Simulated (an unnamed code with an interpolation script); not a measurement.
# What G₀W₀ does to the density of states of NaTaO₃

NaTaO₃ in the tetragonal space group P4/mbm, with a = 5.550 Å and c = 3.933 Å. LDA levels and G₀W₀ quasiparticle levels, both computed with an electronic-structure code and interpolated to a dense mesh through Wannier functions; each level is drawn as a Gaussian (σ = 0.25 eV), and only the bands next to the gap are shown, the empty ones as far up as the interpolation can be trusted.

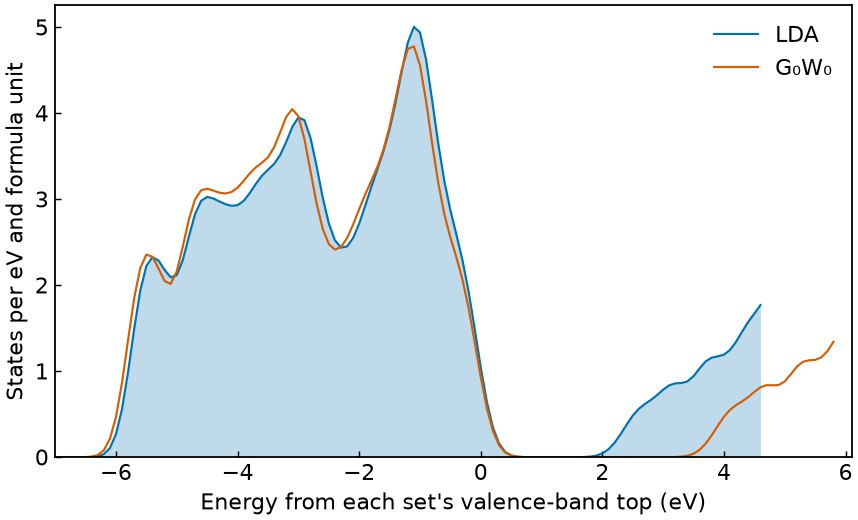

The quasiparticle correction widens the gap from 2.25 to 3.76 eV. The filled bands in the plot are 5.67 eV wide in LDA and 5.75 eV in G₀W₀. Spin–orbit coupling is left out; with Ta it would split and shift some states. With larger bases and denser meshes the G₀W₀ gap would still shift a little. It also depends on the LDA levels that it starts from.

Measured cost of this study's runs, whether or not they are used above (LDA, NaTaO3, 10 atoms, k-mesh 4×4×4, cutoff 420 eV), all on 1 × NVIDIA H100 80GB HBM3 (shared by up to 6 runs) with 2 threads of AMD EPYC 7R13 (Zen 3), shared host:

| run | empty bands | screening cutoff | frequencies | wall time |
| --- | --- | --- | --- | --- |
| SCF and Wannier overlaps | – | – | – | 23 s |
| G0W0 | 505 | 150 eV | contour deformation | 2.1 min |
